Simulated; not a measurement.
Run report: Ti2O, geometry relaxation (part 1 of 2)

- system: Ti2O (P-3m1, 3 atoms in the cell)
- method: DFT PBE+U, scalar-relativistic, plane waves, PAW, Ueff = 4 eV on Ti d, no spin polarisation

The structure derives from an entry of the Crystallography Open Database. Figures and captions count atoms from 1; the log counts them from 0 in places.

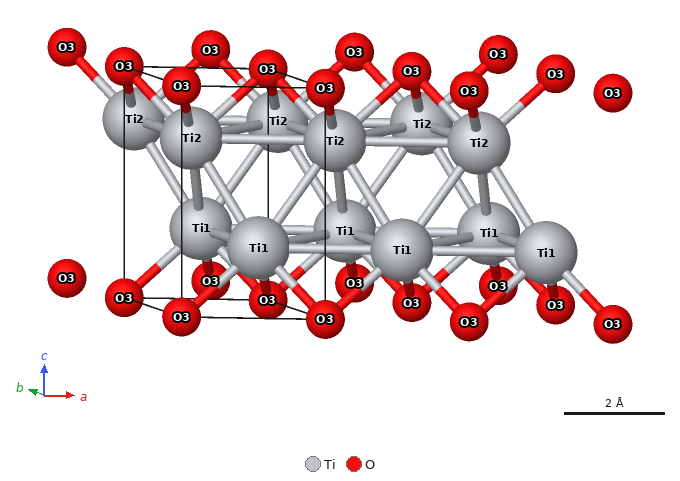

The starting structure (ball-and-stick view of the cell of the calculation, repeated 3 × 2 × 1, seen slightly off an axis; atoms are numbered from 1 in the order of the input). An atom can appear more than once, as a periodic image.

Input:
```yaml
crystal:
  lattice:
    - [2.9194, 0.0, 0.0]
    - [-1.4597, 2.5282745638, 0.0]
    - [0.0, 0.0, 4.713]
  atoms:
    - { symbol: Ti, position: [0.6666666667, 0.3333333333, 0.27874] }
    - { symbol: Ti, position: [0.3333333333, 0.6666666667, 0.72126] }
    - { symbol: O, position: [0.0, 0.0, 0.0] }
basis:
  ecutwfc: 420
kpoints:
  mp_grid: { grid: [6, 6, 4] }
hamiltonian:
  xc: pbe
  hubbard: { sites: [{ species: Ti, l: d, u_eff: 4.0 }] }
scf:
  occupations: { method: gaussian, width: 0.1 }
output:
  forces: true
  stress: true
  eigenvalues: true
relax:
  adjacent_minimum: "off"
  f_tol: 0.05
  max_steps: 80
  cell: { stress_tol: 0.5 }
```

Machine: 4 threads of Arm Neoverse V2, 24 GiB of memory available, shared host.

Launch command:
```bash
dft run input.yaml --threads 4 --pin off --max-ram 9216MiB --backend cpu --events-out ev --progress --plain --runs-dir out
```

What the program printed:
```
Ti: projections on atomic orbitals take those of the free atom [Ne] 3s2 3p6 3d2 4s2, of charge +0.00 (hamiltonian.pseudopotentials.projection_atoms); the dataset's partial waves leave at most 4.1e-7 of an orbital's norm unspanned inside its sphere
O: projections on atomic orbitals take those of the free atom [He] 2s2 2p4, of charge +0.00 (hamiltonian.pseudopotentials.projection_atoms); the dataset's partial waves leave at most 1.9e-8 of an orbital's norm unspanned inside its sphere
Engine: dft, aarch64-unknown-linux-gnu
Pseudopotentials: kind: paw
Pseudopotential: Ti, paw, valence charge 12, recommended cutoff 420 eV (normal), Ti.paw
Pseudopotential: O, paw, valence charge 6, recommended cutoff 420 eV (normal), O.paw
Functional definition: PBE
  parameter kappa = 0.804
  parameter beta = 0.06672455060314922
  exchange = pbe_x(kappa = kappa, mu = beta*pi^2/3)
  correlation = pbe_c(beta = beta)
Crystal: 3 atoms, lattice volume = 34.787 Å³
Basis set: ecut = 420 eV, 687 PW (Γ), exchange–correlation on 40×40×64 points (8 copies of the dense FFT grid, shifted against one another)
Bands: 19, of which v1, the nominal top of the filled ones, is band 15 counted from 1 (14 counted from 0)
Symmetry: 12 space group operations
Space group: P-3m1 (ITA 164), of the structure as read, at distance tolerance 3.3e-5 Å
k-points: 24 of 144
Non-local potential: Ti, projectors of the file, l = 0: 3, l = 1: 2, l = 2: 3, l = 3: 1
Non-local potential: O, projectors of the file, l = 0: 2, l = 1: 2, l = 2: 1
PAW form: soft (Blöchl's): semilocal exchange-correlation on the pseudo side does not see the compensation charge
PAW one-centre angular grid: Ti, 590 points (default); XC on 64 Gauss nodes
PAW one-centre angular grid: O, 110 points (default); XC on 64 Gauss nodes
Initial density: superposition of atomic densities (chi_scale 0.1, normalization cell, long waves of neutral atoms under a Hubbard term (reshape's long-wave potential 0.13 eV rms, cloud 2.26 Å wide))
Initial wavefunctions: pseudopotential atomic-orbital guess
Functional: x = pbe(κ = 0.804, μ = 0.2195149727645171), c = pbe(β = 0.06672455060314922)
SCF iter   1: F=—  HF=-5564.675214 eV  |F-HF|=—  |Δ(HF+E_count)|=         —  Δρ=1.46e-1  dr2=1.64e1  ethr=3.10e-3  ⟨swp⟩=4.4  Hψ=1772  notcnv=0
preconditioner: auto → none  [metal: Δε(μ)=0.088 eV  Ē_g=7.094 eV  σ=0.100 eV  W_gap=0.46  n_scr=8 (ndim 8)  ℏωp=23.6 eV  f_vac=0.000  D(μ)=0.79/eV (n_scr^D=2)  sad-step TF]
SCF iter   2: F=—  HF=-5562.619574 eV  |F-HF|=—  |Δ(HF+E_count)|=    2.06e0  Δρ=6.12e-2  dr2=3.96e0  ethr=3.10e-3  ⟨swp⟩=2.8  Hψ=943  notcnv=0
SCF iter   3: F=—  HF=-5561.474354 eV  |F-HF|=—  |Δ(HF+E_count)|=    1.15e0  Δρ=3.06e-2  dr2=2.48e-1  ethr=3.10e-3  ⟨swp⟩=3.5  Hψ=1151  notcnv=0
SCF iter   4: F=—  HF=-5561.420132 eV  |F-HF|=—  |Δ(HF+E_count)|=   5.42e-2  Δρ=9.59e-3  dr2=2.08e-2  ethr=8.27e-4  ⟨swp⟩=2.6  Hψ=997  notcnv=0
SCF iter   5: F=—  HF=-5561.432298 eV  |F-HF|=—  |Δ(HF+E_count)|=   1.22e-2  Δρ=3.50e-3  dr2=1.80e-3  ethr=6.93e-5  ⟨swp⟩=2.5  Hψ=781  notcnv=0
SCF iter   6: F=—  HF=-5561.436200 eV  |F-HF|=—  |Δ(HF+E_count)|=   3.90e-3  Δρ=1.49e-3  dr2=5.27e-4  ethr=5.99e-6  ⟨swp⟩=2.0  Hψ=779  notcnv=0
SCF iter   7: F=—  HF=-5561.436762 eV  |F-HF|=—  |Δ(HF+E_count)|=   5.62e-4  Δρ=4.38e-4  dr2=3.09e-5  ethr=1.76e-6  ⟨swp⟩=2.0  Hψ=763  notcnv=0
SCF iter   8: F=—  HF=-5561.436833 eV  |F-HF|=—  |Δ(HF+E_count)|=   7.14e-5  Δρ=1.12e-4  dr2=2.50e-6  ethr=1.03e-7  ⟨swp⟩=2.1  Hψ=762  notcnv=0
SCF iter   9: F=-5561.436838 eV  HF=-5561.436838 eV  |F-HF|=5.94e-8  |Δ(HF+E_count)|=   4.44e-6  Δρ=1.28e-5  dr2=3.35e-8  ethr=3.33e-10  ⟨swp⟩=5.2  Hψ=2498  notcnv=0
SCF 1 converged in 9 iterations: F = -5561.436838 eV  dr2 = 3.35e-8
  greatest PAW one-centre occupation: 0.999 electrons in one spin orbital (limit 2), on the Ti atom at site 1 (counted from 0), in its partial waves of l = 0
relax step   1: F+E_penalty+E_count = -5561.43683797 eV  Δ(F+E_penalty+E_count) = +0.000e0 eV  max|allowed force component| = 8.838e-1 eV/Å  Δτ_max = 0.0000 Å  P = +17.473 GPa  Ω = 34.787 Å³  (9 SCF iters, dr2 threshold 1.00e-7 eV, accepted)
Crystal: 3 atoms, lattice volume = 38.543 Å³
Basis set: ecut = 420 eV, 725 PW (Γ), exchange–correlation on 40×40×64 points (8 copies of the dense FFT grid, shifted against one another)
Initial density: handed on by an earlier stage of this run
Initial wavefunctions: those handed on with the density
iter 1 solved again at ethr=2.28e-3 eV; its pass at ethr=3.10e-3 eV (dr2=6.83e-1 eV) is discarded
SCF iter   1: F=—  HF=-5561.781880 eV  |F-HF|=—  |Δ(HF+E_count)|=         —  Δρ=2.31e-2  dr2=6.88e-1  ethr=2.28e-3  ⟨swp⟩=1.0  Hψ=3055  notcnv=0
preconditioner: auto → none  [insulator: Δε(μ)=0.123 eV  Ē_g=8.267 eV  σ=0.100 eV  W_gap=0.61  n_scr=10 (ndim 8)  ℏωp=22.4 eV  f_vac=0.000  D(μ)=1.41/eV (n_scr^D=10)  ε∞_Penn≈8.3]
SCF iter   2: F=—  HF=-5561.703049 eV  |F-HF|=—  |Δ(HF+E_count)|=   7.88e-2  Δρ=2.76e-2  dr2=4.26e-1  ethr=2.28e-3  ⟨swp⟩=2.9  Hψ=833  notcnv=0
SCF iter   3: F=—  HF=-5561.608364 eV  |F-HF|=—  |Δ(HF+E_count)|=   9.47e-2  Δρ=7.61e-3  dr2=1.70e-2  ethr=1.42e-3  ⟨swp⟩=2.0  Hψ=838  notcnv=0
SCF iter   4: F=—  HF=-5561.606869 eV  |F-HF|=—  |Δ(HF+E_count)|=   1.49e-3  Δρ=3.36e-3  dr2=1.73e-3  ethr=5.65e-5  ⟨swp⟩=2.0  Hψ=646  notcnv=0
SCF iter   5: F=—  HF=-5561.608453 eV  |F-HF|=—  |Δ(HF+E_count)|=   1.58e-3  Δρ=1.12e-3  dr2=1.80e-4  ethr=5.76e-6  ⟨swp⟩=3.0  Hψ=826  notcnv=0
SCF iter   6: F=—  HF=-5561.609061 eV  |F-HF|=—  |Δ(HF+E_count)|=   6.08e-4  Δρ=5.46e-4  dr2=5.70e-5  ethr=6.01e-7  ⟨swp⟩=2.0  Hψ=821  notcnv=0
SCF iter   7: F=—  HF=-5561.609207 eV  |F-HF|=—  |Δ(HF+E_count)|=   1.46e-4  Δρ=1.98e-4  dr2=6.66e-6  ethr=1.90e-7  ⟨swp⟩=2.0  Hψ=819  notcnv=0
SCF iter   8: F=—  HF=-5561.609226 eV  |F-HF|=—  |Δ(HF+E_count)|=   1.98e-5  Δρ=3.60e-5  dr2=2.66e-7  ethr=1.00e-9  ⟨swp⟩=5.1  Hψ=2555  notcnv=0
SCF iter   9: F=-5561.609227 eV  HF=-5561.609227 eV  |F-HF|=1.29e-9  |Δ(HF+E_count)|=   3.06e-7  Δρ=9.55e-6  dr2=2.83e-8  ethr=8.87e-10  ⟨swp⟩=5.2  Hψ=2060  notcnv=0
SCF 2 converged in 9 iterations: F = -5561.609227 eV  dr2 = 2.83e-8
relax step   2: F+E_penalty+E_count = -5561.60922673 eV  Δ(F+E_penalty+E_count) = -1.724e-1 eV  max|allowed force component| = 3.724e-1 eV/Å  Δτ_max = 0.0769 Å  P = -2.454 GPa  Ω = 38.543 Å³  energy of the carried Pulay correction = -8.079e-3 eV  (9 SCF iters, dr2 threshold 3.00e-7 eV, accepted)
Crystal: 3 atoms, lattice volume = 37.987 Å³
Basis set: ecut = 420 eV, 713 PW (Γ), exchange–correlation on 40×40×64 points (8 copies of the dense FFT grid, shifted against one another)
iter 1 solved again at ethr=6.01e-5 eV; its pass at ethr=3.10e-3 eV (dr2=1.80e-2 eV) is discarded
SCF iter   1: F=—  HF=-5561.633490 eV  |F-HF|=—  |Δ(HF+E_count)|=         —  Δρ=4.47e-3  dr2=1.87e-2  ethr=6.01e-5  ⟨swp⟩=1.0  Hψ=2860  notcnv=0
preconditioner: auto → Kerker (q_TF=auto, 2.623 Å⁻¹)  [metal: Δε(μ)=0.091 eV  Ē_g=8.015 eV  σ=0.100 eV  W_gap=0.48  n_scr=10 (ndim 8)  ℏωp=22.5 eV  f_vac=0.000  D(μ)=1.84/eV (n_scr^D=22)]
SCF iter   2: F=—  HF=-5561.631302 eV  |F-HF|=—  |Δ(HF+E_count)|=   2.19e-3  Δρ=2.70e-3  dr2=8.12e-3  ethr=6.01e-5  ⟨swp⟩=1.0  Hψ=456  notcnv=0
SCF iter   3: F=—  HF=-5561.629526 eV  |F-HF|=—  |Δ(HF+E_count)|=   1.78e-3  Δρ=1.96e-3  dr2=2.42e-3  ethr=2.71e-5  ⟨swp⟩=2.0  Hψ=585  notcnv=0
SCF iter   4: F=—  HF=-5561.628992 eV  |F-HF|=—  |Δ(HF+E_count)|=   5.34e-4  Δρ=5.32e-4  dr2=1.11e-4  ethr=8.07e-6  ⟨swp⟩=2.0  Hψ=601  notcnv=0
SCF iter   5: F=—  HF=-5561.628997 eV  |F-HF|=—  |Δ(HF+E_count)|=   5.05e-6  Δρ=2.07e-4  dr2=1.41e-5  ethr=3.70e-7  ⟨swp⟩=2.0  Hψ=578  notcnv=0
SCF iter   6: F=—  HF=-5561.628995 eV  |F-HF|=—  |Δ(HF+E_count)|=   2.01e-6  Δρ=5.40e-5  dr2=9.60e-7  ethr=4.69e-8  ⟨swp⟩=3.0  Hψ=821  notcnv=0
SCF iter   7: F=-5561.628995 eV  HF=-5561.628995 eV  |F-HF|=5.19e-9  |Δ(HF+E_count)|=   2.55e-7  Δρ=2.34e-5  dr2=1.40e-7  ethr=1.00e-9  ⟨swp⟩=6.2  Hψ=2178  notcnv=0
SCF 3 converged in 7 iterations: F = -5561.628995 eV  dr2 = 1.40e-7
relax step   3: F+E_penalty+E_count = -5561.62899501 eV  Δ(F+E_penalty+E_count) = -1.977e-2 eV  max|allowed force component| = 1.063e-1 eV/Å  Δτ_max = 0.0166 Å  P = -0.358 GPa  Ω = 37.987 Å³  energy of the carried Pulay correction = -6.936e-3 eV  (7 SCF iters, dr2 threshold 3.00e-7 eV, accepted)
Crystal: 3 atoms, lattice volume = 37.968 Å³
iter 1 solved again at ethr=6.26e-6 eV; its pass at ethr=3.10e-3 eV (dr2=1.88e-3 eV) is discarded
SCF iter   1: F=—  HF=-5561.630277 eV  |F-HF|=—  |Δ(HF+E_count)|=         —  Δρ=1.49e-3  dr2=1.73e-3  ethr=6.26e-6  ⟨swp⟩=1.2  Hψ=2443  notcnv=0
preconditioner: auto → none  [insulator: Δε(μ)=0.102 eV  Ē_g=8.020 eV  σ=0.100 eV  W_gap=0.53  n_scr=10 (ndim 8)  ℏωp=22.5 eV  f_vac=0.000  D(μ)=1.89/eV (n_scr^D=22)  ε∞_Penn≈8.9]
SCF iter   2: F=—  HF=-5561.630087 eV  |F-HF|=—  |Δ(HF+E_count)|=   1.90e-4  Δρ=1.41e-3  dr2=9.73e-4  ethr=5.76e-6  ⟨swp⟩=2.0  Hψ=702  notcnv=0
SCF iter   3: F=—  HF=-5561.629887 eV  |F-HF|=—  |Δ(HF+E_count)|=   2.00e-4  Δρ=5.65e-4  dr2=7.23e-5  ethr=3.24e-6  ⟨swp⟩=2.0  Hψ=624  notcnv=0
SCF iter   4: F=—  HF=-5561.629881 eV  |F-HF|=—  |Δ(HF+E_count)|=   6.42e-6  Δρ=2.41e-4  dr2=1.02e-5  ethr=2.41e-7  ⟨swp⟩=2.0  Hψ=614  notcnv=0
SCF iter   5: F=—  HF=-5561.629890 eV  |F-HF|=—  |Δ(HF+E_count)|=   9.28e-6  Δρ=6.33e-5  dr2=6.52e-7  ethr=3.38e-8  ⟨swp⟩=2.4  Hψ=790  notcnv=0
SCF iter   6: F=—  HF=-5561.629893 eV  |F-HF|=—  |Δ(HF+E_count)|=   3.10e-6  Δρ=3.71e-5  dr2=2.05e-7  ethr=1.00e-9  ⟨swp⟩=5.6  Hψ=2115  notcnv=0
SCF iter   7: F=-5561.629894 eV  HF=-5561.629894 eV  |F-HF|=4.22e-10  |Δ(HF+E_count)|=   5.18e-7  Δρ=1.47e-5  dr2=4.05e-8  ethr=6.84e-10  ⟨swp⟩=5.0  Hψ=2076  notcnv=0
SCF 4 converged in 7 iterations: F = -5561.629894 eV  dr2 = 4.05e-8
relax step   4: F+E_penalty+E_count = -5561.62989396 eV  Δ(F+E_penalty+E_count) = -8.989e-4 eV  max|allowed force component| = 1.622e-2 eV/Å  Δτ_max = 0.0069 Å  P = -0.384 GPa  Ω = 37.968 Å³  energy of the carried Pulay correction = -6.896e-3 eV  (7 SCF iters, dr2 threshold 3.00e-7 eV, accepted)
Basis set: ecut = 420 eV, 713 PW (Γ), exchange–correlation on 48×48×72 points (8 copies of the dense FFT grid, shifted against one another)
Initial wavefunctions: pseudopotential atomic-orbital guess (no wavefunctions were taken with the density)
iter 1 solved again at ethr=1.41e-7 eV; its pass at ethr=3.10e-3 eV (dr2=4.23e-5 eV) is discarded
SCF iter   1: F=—  HF=-5561.640595 eV  |F-HF|=—  |Δ(HF+E_count)|=         —  Δρ=8.28e-4  dr2=3.52e-5  ethr=1.41e-7  ⟨swp⟩=2.8  Hψ=2844  notcnv=0
preconditioner: auto → none  [insulator: Δε(μ)=0.102 eV  Ē_g=8.033 eV  σ=0.100 eV  W_gap=0.53  n_scr=10 (ndim 8)  ℏωp=22.5 eV  f_vac=0.000  D(μ)=1.87/eV (n_scr^D=22)  ε∞_Penn≈8.9]
SCF iter   2: F=—  HF=-5561.640744 eV  |F-HF|=—  |Δ(HF+E_count)|=   1.49e-4  Δρ=4.19e-4  dr2=2.61e-5  ethr=1.17e-7  ⟨swp⟩=2.0  Hψ=607  notcnv=0
SCF iter   3: F=—  HF=-5561.640775 eV  |F-HF|=—  |Δ(HF+E_count)|=   3.07e-5  Δρ=2.77e-4  dr2=1.07e-5  ethr=8.70e-8  ⟨swp⟩=2.0  Hψ=622  notcnv=0
SCF iter   4: F=—  HF=-5561.640788 eV  |F-HF|=—  |Δ(HF+E_count)|=   1.24e-5  Δρ=4.03e-5  dr2=1.49e-7  ethr=3.57e-8  ⟨swp⟩=2.0  Hψ=618  notcnv=0
SCF iter   5: F=—  HF=-5561.640790 eV  |F-HF|=—  |Δ(HF+E_count)|=   2.60e-6  Δρ=1.19e-5  dr2=1.41e-8  ethr=4.98e-10  ⟨swp⟩=2.0  Hψ=701  notcnv=0
SCF iter   6: F=-5561.640790 eV  HF=-5561.640790 eV  |F-HF|=9.75e-10  |Δ(HF+E_count)|=   2.94e-8  Δρ=3.87e-6  dr2=2.97e-9  ethr=1.00e-11  ⟨swp⟩=4.0  Hψ=1423  notcnv=0
SCF 5 converged in 6 iterations: F = -5561.640790 eV  dr2 = 2.97e-9
relax step   5: F+E_penalty+E_count = -5561.64079022 eV  Δ(F+E_penalty+E_count) = -1.090e-2 eV  max|allowed force component| = 1.687e-2 eV/Å  Δτ_max = 0.0000 Å  P = +0.067 GPa  Ω = 37.968 Å³  stress off target by 9.25e-2 GPa  SCF on the basis re-selected at this cell (its energy is not comparable with the rows above)  (6 SCF iters)
```
